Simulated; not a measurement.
# I_F in LiF (Fm-3m), charge −1, part 3 of 3

One charge state (−1) of a substitutional impurity in LiF (Fm-3m), run in a cell of 54 host atoms with 1 F taken out and 1 I put in.

Plane-wave PAW DFT, PBEsol and HSE06; relaxation and single points of a defect supercell at fixed charge in a uniform background.

So far. Step 4 (Levels and charges at this geometry): Under HSE06 at the zone centre alone, the highest filled state is spin up, spread over 52 of 54 atoms, and the lowest empty one, 0.55 eV above it, is spin down, spread over 53 of 54 atoms.

## (4) Levels and charges at this geometry (continued)

Level of this step: plane-wave PAW DFT, HSE06; single point of a supercell at fixed charge in a uniform background; PAW set soft_1.

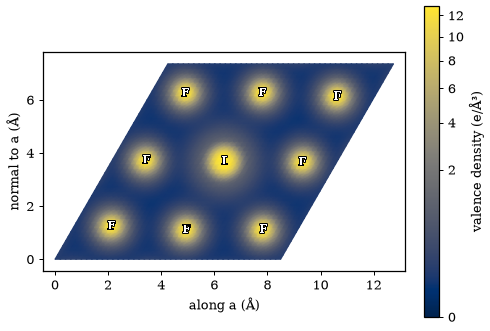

Valence density in the ac plane at fractional y = 0.500, through the centre, with atoms of F and I within 0.45 Å of it. It is the smooth field of the valence electrons, not physical close to the nuclei. The colour scale is stretched toward low values.

## (5) Single point

The energy is taken again at one point at (¼, ¼, ¼), on the same structure.

The sampling is now one point at (¼, ¼, ¼).

The input, qm1_M1.hybq/input.yaml:

```yaml
crystal:
  checkpoint: "../qm1_M1.hrelax.run"
  host: checkpoint
total_charge: -1
basis:
  ecutwfc: 420
  xc_grid: 2
hamiltonian:
  xc: hse06
  pseudopotentials: { kind: paw, paw: { folder: soft_1 } }
kpoints:
  mp_grid: { grid: [1, 1, 1], shift: [0.25, 0.25, 0.25] }
magnetization:
  spin_polarized: true
  initial_magnetization: 1
  spin_locking: { lock_magnetization: hard }
scf:
  occupations: { method: fermi_dirac, width: 0.01 }
  max_iter: 60
output:
  forces: true
  charged_corrections:
    epsilon: 2.09
    static_epsilon: 9.46
    defect_position: [0.5, 0.5, 0.5]
  eigenvalues: true
checkpoint:
  read: "../qm1_M1.hrelax.run"
  write: "../qm1_M1.hybq.run"
  compress: false
  write_wavefunctions: false
  write_every: 100000
```

Launch:

```console
$ dft run input.yaml --threads 4 --pin off --max-ram 14131MiB --backend cpu --events-out ev --progress --plain --runs-dir out
```

Numbers of over 12 decimals in the logs are rounded to 6 here.

Output:

```text
[...]
Warning: kpoints.mp_grid.shift: disabling space-group detection — at a shift other than 0 and half a step a hybrid functional's run that is held to the crystal's symmetry can end above its lowest state, and by default nothing tells of it, so the full k-mesh [...]
[...]
Crystal: 54 atoms, lattice volume = 434.138 Å³
Basis set: ecut = 420 eV, 8441 PW (Γ), exchange–correlation on 120×120×120 points (8 copies of the dense FFT grid, shifted against one another)
Bands: 195, of which v1, the nominal top of the filled ones, is band 141 counted from 1 (140 counted from 0)
Symmetry: 1 space group operations
k-points: 1
[...]
Frozen-core exchange: fock
[...]
--- Forces (eV/Å), atoms counted from 1 ---
  atom   1  Li     0.00008733     0.00009526     0.00003710
  atom   2  F      0.00278861     0.00215192     0.00327284
  [... 13 atoms left out ...]
  atom  16  F      0.00901632    -0.00706012    -0.00018157
  [... 11 atoms left out ...]
  atom  28  I     -0.00148555     0.00028100    -0.00202986
  atom  29  Li     0.00042304     0.00051781    -0.01150763
  [... 2 atoms left out ...]
  atom  32  F      0.00121188    -0.00697824     0.00903008
  atom  33  Li    -0.00244043    -0.00807923    -0.00218443
  [... 1 atom left out ...]
  atom  35  Li     0.01118646    -0.00089362     0.00148419
  [... 8 atoms left out ...]
  atom  44  F     -0.00622826    -0.00047986     0.00970892
  atom  45  Li    -0.00976571     0.00148193    -0.00231767
  [... 1 atom left out ...]
  atom  47  Li     0.00205226     0.00698422     0.00188043
  [... 3 atoms left out ...]
  atom  51  Li    -0.00020320    -0.00001122     0.01400892
  [... 3 atoms left out ...]
  max |Σ_I F_I| component: 6.84e-6 eV/Å
[...]
E_corr1          = +1.314032  (monopole, q²α_M/2εL)
[...]
--- Band table (eV) ---
[...]
[key lines of the parts left out:]
Magnetization: 1.0000 μB (141.0000 up, 140.0000 down)
Free energy (F): -34126.316641 eV
Fermi energy:    11.861264 (↑ 12.077178, ↓ 7.768300) eV
```

It took 2.9 min on 4 threads of Arm Neoverse V1, shared host; peak memory 1.9 GiB.

Under HSE06 at one point at (¼, ¼, ¼) the largest force component on this structure is 0.02 eV/Å. Filled and empty levels lie 0.55 eV apart.

The largest moments in the atoms' spheres: I28 0.01, Li17 0.01, Li9 0.01, Li15 0.01, Li11 0.01, Li39 0.01 μB.

From the caveats of place-levels on the HSE06 run of this state at one point at (¼, ¼, ¼), each cut to its opening words:

- charge −1 (1 μB): how wide its charge is, is not read beside other atoms or cores, and a band state would take no correction
- charge −1 (1 μB): a band-filling correction moves a carrier to the host's band edge, which changes its energy by -0.197 eV
- charge −1 (1 μB): its alignment with the host at atomic sites is doubtful: the cell is too small to show whether the defect's potential has decayed: take a larger one
- charge −1 (1 μB): flagged: gap may close across zone
- charge −1 (1 μB): flagged: stability check not made

## (6) Results

| Property | Result |
| --- | --- |
| charge | −1 |
| total moment | 1.00 μB, locked in the input |
| energy gained in the first finished relaxation of this state as set up | 5.25 eV, from the randomly displaced start |
| largest displacement from the ideal sites (HSE06) | 0.42 Å, counted against the far atoms |
| neighbours of I28 (HSE06) | Li 2.36, Li 2.36, Li 2.36, Li 2.36, Li 2.36, Li 2.36 Å |
| move of I28 off its site | 0.00 Å |
| highest filled state at the first k-point | spin up, spread over 52 of 54 atoms |
| lowest empty state at the first k-point | 0.55 eV above it, spin down, spread over 53 of 54 atoms |
| largest moment in an atom's sphere | 0.01 μB on Li9, 3.5 Å from the centre; 7 or more others come within a tenth of that |
| largest moment in an atom's sphere | 0.01 μB on I28, 0.0 Å from the centre; 7 or more others come within a tenth of that |

**Reading.** At charge −1 the cell relaxes by 5.25 eV from its start (a figure that depends in part on that start) in its first finished relaxation; after the last one (HSE06) atoms stand up to 0.42 Å from the ideal sites; at the first k-point the highest filled state is spread over 52 of 54 atoms and the lowest empty one lies 0.55 eV above it. place-levels (HSE06) holds charge −1 at 1 μB, and puts (0/−1) at 11.63 eV (with band filling) above the valence top, with a gap of 11.55 eV. The energy fell by 5.255 eV from the randomly displaced start; against the sites as typed, Li29 ends farthest off, by 0.39 Å. Under HSE06, first to last step the energy falls by 0.015 eV; the largest move, 0.07 Å, is that of Li33 and 1 other atom alike. Under HSE06 the spin or a carrier reads as spread out; as far as it is, those hyperfine couplings shrink as the cell grows and aren't those of a centre alone. Under HSE06 at one point at (¼, ¼, ¼), the place-levels run that reads this state adds a band-filling term of -0.20 eV, which it does where it finds carriers beyond a band edge of the host. Keep in mind: one k-point off the zone centre stands for the whole zone; the images are only 8.5 Å apart; spin–orbit coupling, which can matter with heavy atoms, is left out.

[Logs are printed without paths, hosts, clocks, repeated set-up lines and the standing remarks that a program may print on its own settings, such as how far it seeks lower states.]

[Hosts, paths, dates, database ids (printed as entryN), source tags and the programs' standing remarks are cut or masked in the printed files.]

[A defect's name tells the site on which it was built; relaxed atoms can leave that site.]

[For some hosts the program warned that the k-mesh of the response run may be too coarse for force constants and the static dielectric constant; such warnings are not shown here.]
